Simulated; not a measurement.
**Single-point calculation of COS**

- system: COS
- method: RKS wB97M-V/def2-TZVPPD

The input adds 3 ghost centres (basis functions without nuclei or electrons, not drawn) at the places of a partner molecule, so the energy is that in the basis of the pair. The geometry: rigid move from PBE0-D4/def2-TZVP.

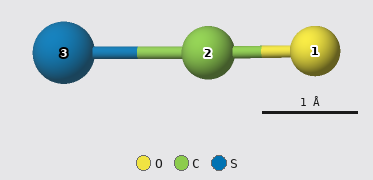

Fig. 1: The structure (ball-and-stick view, seen at a tilt; atoms are numbered from 1 in the order of the input). Bond lengths as drawn: C–O 1.15 Å and C–S 1.56 Å.

Input
```yaml
crystal:
  periodic: [false, false, false]
  atoms:
    - {symbol: O, position_ang: [-0.727056, 0.988263, 2.510754]}
    - {symbol: C, position_ang: [0.016583, 0.115605, 2.616398]}
    - {symbol: S, position_ang: [1.020823, -1.063970, 2.783906]}
basis:
  gaussian:
    orbitals: "def2-TZVPPD.json"
    ghost_atoms:
      - {symbol: C, position_ang: [-0.087440, -0.013353, -2.213676]}
      - {symbol: N, position_ang: [-0.012124, 0.089607, -1.075581]}
      - {symbol: H, position_ang: [-0.157983, -0.109364, -3.275827]}
hamiltonian: {xc: {name: wB97M-V}}
```

Hardware: 4 threads of Intel Xeon @ 2.50GHz, 63 GiB of memory available, shared host.

Launched with:
```bash
dft run in.yaml --threads 4 --pin off --events-out ev --progress --plain --max-ram 9574MiB
```

Output
```
Functional definition: wB97M-V
  name "wB97M-V"
  cite "Mardirossian & Head-Gordon, J. Chem. Phys. 144, 214110 (2016) doi:10.1063/1.4952647"
  cite "Becke, J. Chem. Phys. 107, 8554 (1997) doi:10.1063/1.475007"
  cite "Vydrov & Van Voorhis, J. Chem. Phys. 133, 244103 (2010) doi:10.1063/1.3521275"
  # Of w^i u^j: cxij and so on, Table III.
  parameter omega = 0.3/bohr
  parameter cx = 0.15
  parameter cx01 = 1.007
  parameter cx10 = 0.259
  parameter css00 = 0.443
  parameter css04 = -1.437
  parameter css10 = -4.535
  parameter css20 = -3.390
  parameter css43 = 4.278
  parameter cos00 = 1.000
  parameter cos10 = 1.358
  parameter cos20 = 2.924
  parameter cos21 = -8.812
  parameter cos60 = -1.390
  parameter cos61 = 9.142
  parameter b = 6.0
  parameter c = 0.01
  gx(w, u) = 1 - cx + cx01*u + cx10*w
  gss(w, u) = css00 + css04*u^4 + css10*w + css20*w^2 + css43*w^4*u^3
  gos(w, u) = cos00 + cos10*w + (cos20 + cos21*u)*w^2 + (cos60 + cos61*u)*w^6
  exchange = spin_sum(e_x_unif_sr(omega)*gx(b97_w, b97_u_x)) + cx*exact_x_sr(omega) + exact_x_lr(omega)
  correlation = spin_sum(e_c_pw_mod_same_spin*gss(b97_w, b97_u_same))
      + integral(e_c_pw_mod_opposite_spin*gos(b97_w_opposite, b97_u_opposite)) + vv10(b, c)
1061 factors; their error is unknown
264 factors; integrals over basis functions are off by at most 6.8e-5 eV
mean field evaluation 1: about -13917.7553 eV, gradient 3.7e1 eV
mean field evaluation 2: about -13914.6891 eV, gradient 5.8e1 eV
mean field evaluation 4: about -13920.0542 eV, gradient 9.9e-1 eV
mean field evaluation 8: about -13920.0582 eV, gradient 2.1e-2 eV
mean field evaluation 16: about -13920.0788 eV, gradient 1.3e-5 eV
mean field -13920.07880520 eV, -511.5534607229 hartree, gradient 1.3e-5 eV, S^2 0.000000; 0 other end points of the search recorded, 0 dependent functions left out
reference -13920.07887133 eV, -511.5534631529 hartree; 15, 15 occupied and 204, 204 virtual orbitals, 1061 factors
Total energy: -13920.07887133 eV, -511.5534631529 hartree
```

Key numbers

```csv
quantity,value
outcome,converged
total energy,−13920.0789 eV
SCF solution under orbital rotations,stable
wall time,4.6 s (CPU time 16 s)
peak memory,0.46 GiB
```
